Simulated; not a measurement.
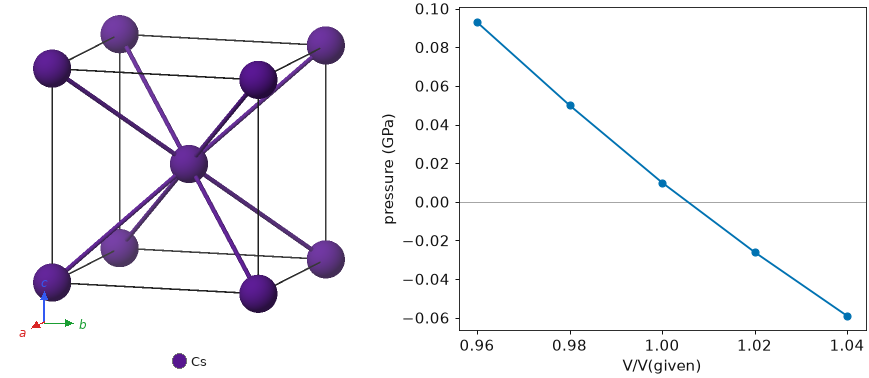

The plot gives the computed pressure against V/V(given) for Cs, space group Im-3m (No. 229). The conventional cell is drawn beside the plot.

Cell as given: a = 5.419 Å, b = 5.419 Å, c = 5.419 Å, α = 109.47°, β = 109.47°, γ = 109.47°; 1 atom.

Method: periodic Kohn-Sham DFT of a crystal at fixed atoms, scaled to the stated factor times the given cell; pressure positive in compression. Level: r2SCAN.

method frozen-core PAW; relativity scalar; k mesh 9×9×9; occupations Fermi–Dirac; smearing width 0.03 eV; wave cutoff 500 eV; PAW set soft_2.

V(given) is 122.48 Å³/atom.

Q: What does the pressure do across the range?

A: It falls from 0.093 GPa at V/V(given) 0.96 to −0.059 GPa at 1.04, and changes sign near 1.01.

Q: What does the calculation give for the volume at zero pressure from a fit of the pressures?

A: 123 Å³/atom.

Caveats: PAW files made with PBE; no spin-orbit coupling on heavy atoms.

The computed values:

```json
{"V/V(given)": "0.96", "pressure (GPa)": "0.093"}
{"V/V(given)": "0.98", "pressure (GPa)": "0.050"}
{"V/V(given)": "1.00", "pressure (GPa)": "0.010"}
{"V/V(given)": "1.02", "pressure (GPa)": "-0.026"}
{"V/V(given)": "1.04", "pressure (GPa)": "-0.059"}
```

Run times: 5 timed runs behind this needed 7.4 to 17 s of wall time each (median 8.3 s), on one thread (processor not recorded). The program was a development build.
